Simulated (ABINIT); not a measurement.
# Band structure of K₂Se

K₂Se, cubic, space group Fm3̄m (No. 225), with a = 7.676 Å. The bands below were taken from an LDA calculation by ABINIT (a plane-wave cutoff of 1306 eV). Dots are the computed points. Zero is the top of the valence band.

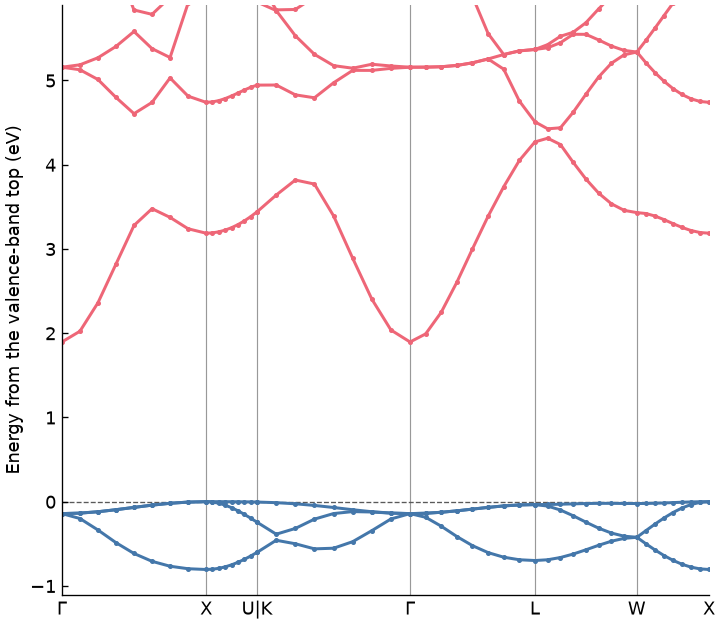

## Questions

1. Where on the path is the highest filled state?
2. Where does the lowest empty state lie?
3. Is the gap on this path direct, and how large is it?

## Answers

1. At X.
2. At Γ.
3. Indirect, 1.90 eV; the smallest vertical gap is 2.04 eV.

Gaps from LDA tend to fall short of measured ones, often by a third or more. Spin–orbit coupling isn't included.

Wall times in the study that this comes from, which may hold more runs than are used here (ABINIT, LDA, K2Se, 3 atoms, cutoff 48 Ha), all on 4 MPI ranks of Intel Xeon Platinum 8488C (Sapphire Rapids), shared host:

| run | k-mesh | wall time |
| --- | --- | --- |
| SCF | 6×6×6 | 53 s |
| bands | – | 1.9 min |

Each time is that of one step. Some steps read the files of earlier runs, which need not all be listed here.
